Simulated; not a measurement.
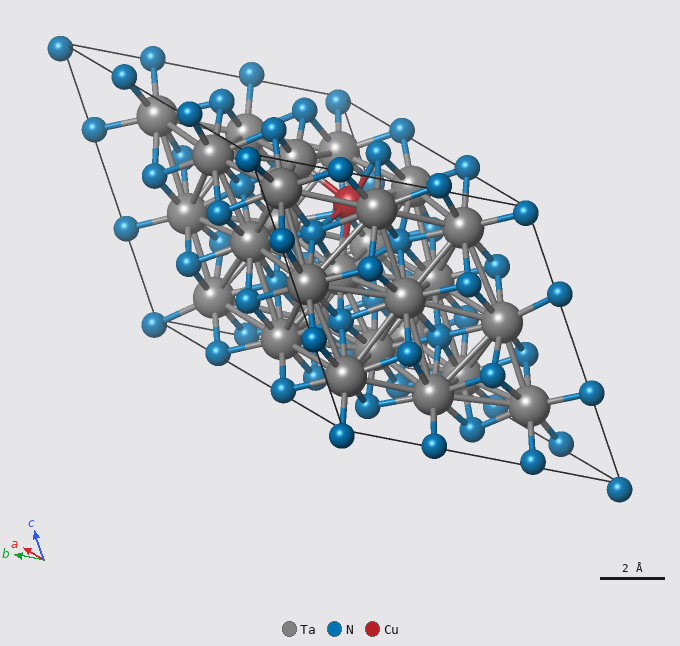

The input geometry (ball-and-stick view of the cell of the calculation, seen at an oblique angle). An atom can appear more than once, as a periodic image.

# Single-point calculation, with input and output: Ta27CuN27 (part 1 of 3)

System: Ta27CuN27 (defect cell, 55 atoms in the cell).
Method: DFT PBE, scalar-relativistic, plane waves, PAW, spin-polarised.

The structure derives from an entry of the Crystallography Open Database.

**The program's output**
```
Engine: dft, aarch64-unknown-linux-gnu
Pseudopotentials: kind: paw
Pseudopotential: Ta, paw, valence charge 13, recommended cutoff 420 eV (normal), Ta.paw
Pseudopotential: N, paw, valence charge 5, recommended cutoff 420 eV (normal), N.paw
Pseudopotential: Cu, paw, valence charge 19, recommended cutoff 420 eV (normal), Cu.paw
Functional definition: PBE
  parameter kappa = 0.804
  parameter beta = 0.06672455060314922
  exchange = pbe_x(kappa = kappa, mu = beta*pi^2/3)
  correlation = pbe_c(beta = beta)
Crystal: 55 atoms, lattice volume = 558.683 Å³
Basis set: ecut = 420 eV, 10969 PW (Γ), exchange–correlation on 128×128×128 points (8 copies of the dense FFT grid, shifted against one another)
Bands: 309, of which v1, the nominal top of the filled ones, is band 253 counted from 1 (252 counted from 0)
Symmetry: 1 space group operations
Space group: P1 (ITA 1), of the structure as read, at distance tolerance 8.2e-5 Å
Magnetic group: BNS 1.1 (UNI 1), of the structure as read, at distance tolerance 8.2e-5 Å
k-points: 8
Non-local potential: Ta, projectors of the file, l = 0: 3, l = 1: 2, l = 2: 2, l = 3: 1
Non-local potential: N, projectors of the file, l = 0: 2, l = 1: 2, l = 2: 1
Non-local potential: Cu, projectors of the file, l = 0: 3, l = 1: 2, l = 2: 3, l = 3: 1
PAW form: soft (Blöchl's): semilocal exchange-correlation on the pseudo side does not see the compensation charge
PAW one-centre angular grid: Ta, 590 points (default); XC on 64 Gauss nodes
PAW one-centre angular grid: N, 110 points (default); XC on 64 Gauss nodes
PAW one-centre angular grid: Cu, 590 points (default); XC on 64 Gauss nodes
Initial density: superposition of atomic densities (chi_scale 0.1, normalization cell, long waves kept (reshape's long-wave potential 0.14 eV rms))
Starting moments: Σ|m| = 1.8 μB on 9 of 55 sites
Initial wavefunctions: pseudopotential atomic-orbital guess
Functional: x = pbe(κ = 0.804, μ = 0.2195149727645171), c = pbe(β = 0.06672455060314922)
SCF iter   1: F=—  HF=-285229.200401 eV  |F-HF|=—  |Δ(HF+E_count)|=         —  Δρ=1.97e-1 (↑1.97e-1 ↓1.97e-1)  dr2=1.07e3  dr2_m=1.01e-1  M=0.172 μB ∫|m|=0.293 μB  β_m=0.30  ethr=3.10e-3  ⟨swp⟩=6.1  Hψ=16420  notcnv=0  defer=295
Mixer restart at iter 1: flushing history
preconditioner: auto → Kerker (q_TF=auto, 2.683 Å⁻¹)  [metal: Δε(μ)=0.018 eV  Ē_g=10.116 eV  σ=0.050 eV  W_gap=0.20  n_scr=168 (ndim 8)  ℏωp=26.3 eV  f_vac=0.000  D(μ)=18.09/eV (n_scr^D=136)]
spin=Collinear: Kerker preconditioning applied to the charge; magnetization (m = ρ↑ − ρ↓) channel mixes plain (no charge-response kernel on spin).
SCF iter   2: F=—  HF=-285234.368301 eV  |F-HF|=—  |Δ(HF+E_count)|=    5.17e0  Δρ=8.42e-2 (↑8.42e-2 ↓8.39e-2)  dr2=8.78e1  dr2_m=5.60e-2  M=0.058 μB ∫|m|=0.216 μB  β_m=0.26  ethr=3.10e-3  ⟨swp⟩=4.6  Hψ=20328  notcnv=0  defer=775
preconditioner: auto → Resta (q_TF=auto, 2.683 Å⁻¹)  ε∞=7.3  [insulator: Δε(μ)=0.104 eV  Ē_g=10.502 eV  σ=0.050 eV  W_gap=0.56  n_scr=168 (ndim 8)  ℏωp=26.3 eV  f_vac=0.000  D(μ)=9.07/eV (n_scr^D=58)  ε∞_Penn≈7.3]
spin=Collinear: Resta preconditioning applied to the charge; magnetization (m = ρ↑ − ρ↓) channel mixes plain (no charge-response kernel on spin).
SCF iter   3: F=—  HF=-285199.981661 eV  |F-HF|=—  |Δ(HF+E_count)|=    3.44e1  Δρ=5.05e-2 (↑5.04e-2 ↓5.05e-2)  dr2=3.34e1  dr2_m=3.97e-2  M=0.025 μB ∫|m|=0.193 μB  β_m=0.47  ethr=3.10e-3  ⟨swp⟩=4.0  Hψ=15413  notcnv=0  defer=785
SCF iter   4: F=—  HF=-285197.222294 eV  |F-HF|=—  |Δ(HF+E_count)|=    2.76e0  Δρ=1.07e-2 (↑9.86e-3 ↓1.07e-2)  dr2=2.59e0  dr2_m=1.05e-2  M=0.018 μB ∫|m|=0.116 μB  β_m=0.73  ethr=3.10e-3  ⟨swp⟩=4.0  Hψ=11050  notcnv=0  defer=787
SCF iter   5: F=—  HF=-285201.524768 eV  |F-HF|=—  |Δ(HF+E_count)|=    4.30e0  Δρ=1.98e-2 (↑1.98e-2 ↓1.96e-2)  dr2=7.77e0  dr2_m=3.79e-4  M=0.002 μB ∫|m|=0.038 μB  β_m=0.60  ethr=5.14e-4  ⟨swp⟩=4.8  Hψ=11910  notcnv=0  defer=758  recentre
SCF iter   6: F=—  HF=-285200.680041 eV  |F-HF|=—  |Δ(HF+E_count)|=   8.45e-1  Δρ=1.20e-2 (↑1.20e-2 ↓1.19e-2)  dr2=2.59e0  dr2_m=6.30e-5  M=0.002 μB ∫|m|=0.021 μB  β_m=0.61  ethr=5.14e-4  ⟨swp⟩=2.8  Hψ=9449  notcnv=0  defer=758
SCF iter   7: F=—  HF=-285200.302174 eV  |F-HF|=—  |Δ(HF+E_count)|=   3.78e-1  Δρ=4.14e-3 (↑4.14e-3 ↓4.10e-3)  dr2=4.53e-1  dr2_m=7.55e-6  M=0.001 μB ∫|m|=0.010 μB  β_m=0.78  ethr=5.13e-4  ⟨swp⟩=2.8  Hψ=9610  notcnv=0  defer=766
SCF iter   8: F=—  HF=-285200.257534 eV  |F-HF|=—  |Δ(HF+E_count)|=   4.46e-2  Δρ=1.32e-3 (↑1.32e-3 ↓1.32e-3)  dr2=5.96e-2  dr2_m=2.47e-6  M=0.001 μB ∫|m|=0.004 μB  β_m=0.83  ethr=8.98e-5  ⟨swp⟩=2.0  Hψ=6893  notcnv=0  defer=792
SCF iter   9: F=—  HF=-285200.249894 eV  |F-HF|=—  |Δ(HF+E_count)|=   7.64e-3  Δρ=6.13e-4 (↑6.11e-4 ↓6.13e-4)  dr2=8.10e-3  dr2_m=2.57e-7  M=0.000 μB ∫|m|=0.001 μB  β_m=0.75  ethr=1.18e-5  ⟨swp⟩=2.0  Hψ=9009  notcnv=0  defer=798
SCF iter  10: F=—  HF=-285200.249497 eV  |F-HF|=—  |Δ(HF+E_count)|=   3.97e-4  Δρ=5.90e-4 (↑5.90e-4 ↓5.90e-4)  dr2=6.20e-3  dr2_m=6.21e-9  M=-0.000 μB ∫|m|=0.000 μB  β_m=0.63  ethr=1.60e-6  ⟨swp⟩=2.0  Hψ=7112  notcnv=0  defer=798
SCF iter  11: F=—  HF=-285200.248621 eV  |F-HF|=—  |Δ(HF+E_count)|=   8.76e-4  Δρ=1.16e-4 (↑1.16e-4 ↓1.14e-4)  dr2=3.27e-4  dr2_m=1.24e-8  M=-0.000 μB ∫|m|=0.000 μB  β_m=0.64  ethr=1.23e-6  ⟨swp⟩=2.0  Hψ=8980  notcnv=0  defer=798
SCF iter  12: F=—  HF=-285200.248597 eV  |F-HF|=—  |Δ(HF+E_count)|=   2.39e-5  Δρ=3.08e-5 (↑3.08e-5 ↓3.05e-5)  dr2=1.85e-5  dr2_m=1.37e-9  M=-0.000 μB ∫|m|=0.000 μB  β_m=0.73  ethr=6.47e-8  ⟨swp⟩=2.0  Hψ=6499  notcnv=0  defer=798
SCF iter  13: F=—  HF=-285200.248654 eV  |F-HF|=—  |Δ(HF+E_count)|=   5.62e-5  Δρ=6.88e-6 (↑6.88e-6 ↓6.80e-6)  dr2=1.75e-6  dr2_m=2.61e-10  M=-0.000 μB ∫|m|=0.000 μB  β_m=0.79  ethr=3.67e-9  ⟨swp⟩=2.0  Hψ=8986  notcnv=0  defer=798
SCF iter  14: F=—  HF=-285200.248654 eV  |F-HF|=—  |Δ(HF+E_count)|=   1.55e-7  Δρ=6.50e-6 (↑6.50e-6 ↓6.49e-6)  dr2=1.39e-6  dr2_m=5.58e-11  M=-0.000 μB ∫|m|=0.000 μB  β_m=0.70  ethr=3.47e-10  ⟨swp⟩=2.0  Hψ=8987  notcnv=0  defer=798
SCF iter  15: F=—  HF=-285200.248654 eV  |F-HF|=—  |Δ(HF+E_count)|=   1.14e-7  Δρ=1.72e-6 (↑1.72e-6 ↓1.71e-6)  dr2=2.49e-7  dr2_m=2.86e-11  M=-0.000 μB ∫|m|=0.000 μB  β_m=0.62  ethr=2.75e-10  ⟨swp⟩=2.0  Hψ=6517  notcnv=0  defer=798
SCF iter  16: F=-285200.248654 eV  HF=-285200.248654 eV  |F-HF|=2.26e-8  |Δ(HF+E_count)|=   8.73e-9  Δρ=8.49e-7 (↑8.49e-7 ↓8.21e-7)  dr2=2.57e-8  dr2_m=6.27e-12  M=-0.000 μB ∫|m|=0.000 μB  ethr=1.98e-11  ⟨swp⟩=11.5  Hψ=24510  notcnv=0
SCF 1 converged in 16 iterations: F = -285200.248654 eV  dr2 = 2.57e-8
  greatest PAW one-centre occupation: 1.000 electrons in one spin orbital (limit 2), on the Cu atom at site 54 (counted from 0), in its partial waves of l = 0
```

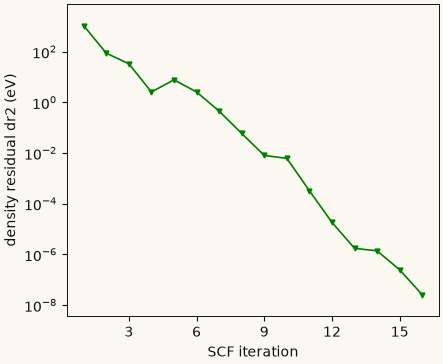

Convergence of the self-consistent field: density residual dr2 against the SCF iteration. The residual comes down, with one marked jump up, by a factor of about 3, at step 5.

```
WARN: the starting moments were not kept: the SCF closed with an absolute magnetisation of 1.0e-5 μB, where they sum to 1.8 μB in size (9 sites). That is at most 0.1 of that sum. Measured as dr2_m measures the in/out step, that magnetisation stands 1.6e-12 eV from none, at or under the dr2_threshold of 1.0e-7 eV: it is no larger than a step whose dr2_m would equal this threshold. The system may hold no moment; this SCF shows only that its start led to no more than that. To try another start: raise the starting moments (crystal.atoms[].spin, magnetization.per_species, magnetization.initial_magnetization, or on a non-collinear deck that types none of these the spinor_matrix: blocks that start its atoms; where the total moment is fixed, keep their sum and leave initial_magnetization as it is; typed ones take the place of any that the run laid by itself, positive ones on a crystal's lanthanoids without a Hubbard term where scf.initial_density.shell_occupations: [] is typed) or, if the notice of its spin-set hold's release reads "site moments contracting" or "site moments show no strong build", lengthen the hold (scf.mixing.spin_hold: { on: { confirm: 4 } }). Each may lead to a state that holds a moment. A second SCF, from the converged charge density, with the starting moments and any scf.initial_density.shell_occupations laid on it anew, would have followed, and was not run: the deck does not ask for one (magnetization.retry_lost_moments is false, the default). To let it run, set magnetization.retry_lost_moments: true and run the deck again, where that key's refused combinations let it; where memory then withholds it, that run's warning says so.
SCF converged after 16 iterations
Magnetization: -0.0000 μB (252.5000 up, 252.5000 down)
Absolute magnetization: 0.0000 μB (∫|ρ↑−ρ↓|, with the PAW one-centre terms)
Spin contamination: 0.0000 ħ² per cell (⟨S²⟩ above its minimum at these occupations)
Per-site moments (μB) at R_I (Å): [(-1.1342541443577103e-8, 0.8632027577169645), (6.414046664115191e-8, 0.8910766991348911), (6.072958084993809e-8, 0.8893453341822964), (-7.929796156921644e-8, 0.8875880723720763), (5.584025583369616e-8, 0.8893058096386997), (-3.0164061164086734e-7, 0.8839931800408141), (6.326323236167649e-8, 0.847443691936549), (1.957472863386591e-10, 0.8633165527208408), (-8.544732598363466e-8, 0.8880227043560135), (-6.745118894649074e-8, 0.887570660807156), (1.101640147372258e-7, 0.8891057581616909), (-3.349989950658727e-7, 0.8838948739079857), (1.7719431612479535e-7, 0.8999129375276897), (-3.2751991884050034e-7, 0.8839444329513513), (-4.0088788049728264e-7, 0.8377719298486743), (1.5454740125610074e-7, 0.8918502535207379), (-7.641465405047628e-8, 0.8879923429283634), (1.6809866336262626e-7, 0.8998331444321447), (4.694296789739603e-8, 0.8472697084516105), (-1.509414054516387e-8, 0.8637187022201683), (-5.120429536625324e-8, 0.8876300781946133), (1.2392242141183987e-7, 0.891722723014566), (-6.651372461444067e-8, 0.8876377045693659), (1.74400992338986e-7, 0.8998881710686168), (9.587562641132581e-8, 0.8897457254448782), (4.662454720023624e-8, 0.8474101366078735), (1.3122154929157356e-7, 0.8915943735579389), (1.709362983731449e-8, 0.8876300781946133), (4.405840626807018e-8, 0.8757680580119408), (3.2959026735488534e-8, 0.8915943735579389), (6.123105411942264e-8, 0.8839931800408141), (3.272558115756578e-8, 0.891722723014566), (2.87607559045081e-8, 0.8910766991348911), (6.287480348555094e-8, 0.8854954860700384), (1.4345839323867066e-8, 0.8875880723720763), (5.968572316204187e-8, 0.8840319074191609), (7.127901279118982e-8, 0.8838948739079857), (3.010767809454371e-8, 0.8918502535207379), (3.593287385836645e-8, 0.8912816145919236), (-2.8476672045056397e-7, 0.786125949825121), (3.063190468525642e-8, 0.8911427831900459), (-1.5804260145860928e-7, 0.8093022944945394), (9.848644722160775e-8, 0.8380960439930607), (6.963172497108468e-8, 0.8839444329513513), (-2.91073939146343e-7, 0.7854674512084977), (8.202384738682452e-8, 0.8854534818272166), (3.17651824833615e-8, 0.887570660807156), (7.120613078243275e-8, 0.8839476609902801), (9.25893377521151e-8, 0.83794605843013), (7.121237258544431e-8, 0.8840626804033224), (-2.0092076446978792e-7, 0.7853188316483444), (2.6069241516657815e-8, 0.9075467440610978), (7.087230620490927e-8, 0.8854388362237681), (9.212864119293543e-8, 0.8377719298486743), (1.0916005528278898e-7, 0.7853188316483444)]
Free energy (F): -285200.248654 eV
Harris-Foulkes:  -285200.248654 eV  (|F-HF|=2.26e-8)
Internal energy: -285200.236791 eV  (E = F + TS)
E sigma→0 (E₀):  -285200.242722 eV
Entropy (-TS):   -0.011863 eV (-0.216 meV/atom)
Fermi energy:    22.293078 eV
--- Per-component energies (eV) ---
  E_band       = -1019.331638
  E_kinetic    = 13942.510833
  E_local      = -20500.586296  (includes V_loc(G=0)·N_el)
  E_nonlocal   = 2039.923023
  E_hartree    = 7673.700893
  E_xc         = -7688.131386
  E_vxc        = -7793.679176  (∫ρ·V_xc dr)
  E_paw        = -231837.208289  (= ΣΔE_a)
  E_vpaw       = -4054.914869  (= ΣTr[D̂ρ^β])
  E_aug_tail   = 0.007097  (compensation charges beyond the density's cutoff)
  E_ewald      = -48830.452664
  E_smearing   = -0.011863  (= −TS)
  E_closure    = 0.000000  (closes the sum)
  Σ components = -285200.248654   (vs F -285200.248654, Δ=0.00e0)
--- Forces (eV/Å), atoms counted from 1 ---
  atom   1  Ta    -0.00174773    -0.00329782    -0.00393409
  atom   2  Ta     0.00445670     0.00775482     0.00597968
  atom   3  Ta     0.00514209    -0.00208172    -0.01814075
  atom   4  Ta    -0.01142536     0.00539022     0.01018167
  atom   5  Ta     0.01329552    -0.01422215    -0.00060963
  atom   6  Ta     0.00681097     0.00712257     0.00808084
  atom   7  Ta    -0.00462092    -0.00046306    -0.00147339
  atom   8  Ta    -0.00574034     0.00606733    -0.00890225
  atom   9  Ta     0.00344574    -0.00036224     0.00266696
  atom  10  Ta    -0.00180699    -0.00448720     0.00523998
  atom  11  Ta    -0.01484417     0.00067188    -0.00351070
  atom  12  Ta     0.00805464     0.00756134     0.00334012
  atom  13  Ta     0.00365114    -0.00027891     0.00829265
  atom  14  Ta     0.01361182     0.01235036     0.00942274
  atom  15  Ta     0.00316357     0.00484062    -0.00892074
  atom  16  Ta    -0.00307514    -0.01089178    -0.01580780
  atom  17  Ta    -0.00919604    -0.00327374     0.00502059
  atom  18  Ta     0.01981109     0.00140121     0.01150350
  atom  19  Ta    -0.00176317     0.00170565    -0.00161332
  atom  20  Ta     0.00342919    -0.00334202    -0.00430053
  atom  21  Ta     0.00067831     0.00312495     0.00452385
  atom  22  Ta    -0.00741356    -0.00368126    -0.01186724
  atom  23  Ta    -0.00055466    -0.00108355    -0.00055997
  atom  24  Ta    -0.00585307     0.01515718     0.00962544
  atom  25  Ta     0.02004927     0.02307767     0.02527014
  atom  26  Ta     0.00514421     0.00655913     0.00652462
  atom  27  Ta    -0.01665590    -0.01641226    -0.00612167
  atom  28  N     -0.00617507    -0.00472372     0.00186871
  atom  29  N     -0.00595420    -0.00826256    -0.00523654
  atom  30  N      0.00958238     0.00062893     0.00171467
  atom  31  N      0.00032149     0.00033588    -0.00361209
  atom  32  N      0.00274419     0.00306448     0.00182759
  atom  33  N      0.00501925     0.00343158     0.00214593
  atom  34  N      0.00602193    -0.00030848     0.00241228
  atom  35  N     -0.00238582     0.00123346    -0.00280447
  atom  36  N      0.00236406     0.00064208    -0.00253042
  atom  37  N     -0.00402848    -0.00492269     0.00017343
  atom  38  N     -0.00129738    -0.00023533     0.00540071
  atom  39  N      0.00173812     0.00094117     0.00463421
  atom  40  N     -0.01388688    -0.01567578     0.01075450
  atom  41  N     -0.00263046     0.00400435     0.00066192
  atom  42  N      0.00632132     0.00852603     0.00003754
  atom  43  N     -0.00371946    -0.00334655    -0.00107829
  atom  44  N     -0.00710612     0.00915741     0.00114382
  atom  45  N     -0.00598286    -0.00645864    -0.01168708
  atom  46  N      0.00124029     0.00704776     0.00432533
  atom  47  N      0.00411487    -0.00048942    -0.00218280
  atom  48  N      0.00149227     0.00103098    -0.00594059
  atom  49  N     -0.00228405    -0.00548520    -0.00242592
  atom  50  N      0.00801729    -0.00622611     0.00532344
  atom  51  N     -0.01354111    -0.01103760    -0.01579533
  atom  52  N     -0.00980316    -0.00823103    -0.00695477
  atom  53  N      0.00178825     0.00311858     0.00296473
  atom  54  N     -0.00116521    -0.00261669     0.00681510
  atom  55  Cu     0.00321349    -0.00398590    -0.02180206
  max |Σ_I F_I| component: 6.62e-5 eV/Å
--- Band table (eV; the first three rows and the last of 16) ---
  k-point 0 ↑: bands = ["-92.8323", "-50.4115", "-50.1651", "-50.1645", "-46.7115", "-46.6934", "-46.6926", "-46.6783", "-46.6777", "-46.6726", ... 99 levels left out ..., "-12.5592", "-12.5580", "-12.5416", "3.5966", "4.8984", "5.1032", "5.1044", "5.1120", "5.1900", "5.1910", "5.5887", "5.5894", "5.5967", "5.6611", "5.7601", "5.7859", "5.7870", "5.8079", "5.8683", "5.8855", "5.8864", "5.9210", "5.9220", "6.0019", "6.0036", "6.0107", "6.0201", "6.0210", "6.0289",
      "6.1307", "13.2722", "13.2725", "13.3090", "13.3807", "13.3932", "13.5425", "13.5430", "13.6368", "13.7232", "13.7242", "13.8192", "13.8875", "13.9754", "13.9763", "13.9767", "14.0047", "14.0052", "14.0305", "14.0310", "14.1731", "14.2137", "14.2141", "14.3459", "14.4447", "14.4452", "14.4803", "14.9614", "14.9624", "15.0047", "15.1217", "15.1222", "15.1538", "15.1650", "15.1657", "15.3223", "15.4599", "15.4608", "15.5444", "15.5632",
      "15.6012", "15.6024", "15.6293", "15.6295", "15.6613", "15.6620", "15.6782", "15.8156", "15.8160", "15.8771", "15.8989", "15.9005", "15.9113", "15.9891", "15.9895", "16.0331", "16.1268", "16.1464", "16.1472", "16.1760", "16.1774", "16.2023", "16.2313", "16.2326", "16.3191", "16.3206", "16.4590", "16.8014", "16.8032", "17.0376", "17.1881", "17.1885", "17.5062", "17.5077", "17.5622", "17.6117", "17.6705", "17.6711", "17.7895", "17.8185",
      "17.8197", "17.8719", "17.8791", "17.8798", "17.9926", "18.1819", "18.1830", "18.3091", "18.3720", "18.3730", "19.0810", "19.2542", "19.2551", "20.4891", "20.4910", "20.4919", "20.8762", "21.0061", "21.0786", "21.0808", "21.3013", "21.3157", "21.3166", "21.4550", "21.4560", "21.6505", "21.6526", "21.8184", "22.0001", "22.0645", "22.0657", "22.2372", "22.2596", "22.3697", "22.3721", "22.6065", "22.6081", "22.6501", "22.7777", "22.7792",
      "23.0752", "23.1039", "23.1067", "23.1474", "23.1477", "23.2466", "23.2598", "23.2611", "23.2699", "23.4116", "23.4363", "23.4370", "23.7711", "23.7729", "24.0059", "24.1853", "24.1861", "24.2670", "24.2708", "24.2724", "24.2753", "24.4508", "24.5237", "24.5247", "24.6364", "24.6381", "24.6628", "24.7822", "24.8742", "24.9074", "24.9081", "24.9122", "24.9335", "24.9339", "25.0478", "25.1238", "25.1270", "25.2305", "25.2769", "25.2917",
      "25.2943", "25.4517", "25.4535", "25.5024", "25.6157", "25.6171", "25.6388", "25.6406", "25.7434", "25.8461", "25.8474"]
```

The run behind this (55 atoms in its input) took 5.6 min (wall time) on 8 threads of Arm Neoverse N1, with a peak memory of 6.6 GiB. Launch command: `dft run input.yaml --threads 8 --pin off --max-ram 16384MiB --backend cpu --events-out ev --progress --plain --runs-dir out`. The host was shared with other jobs. The program was a development build.
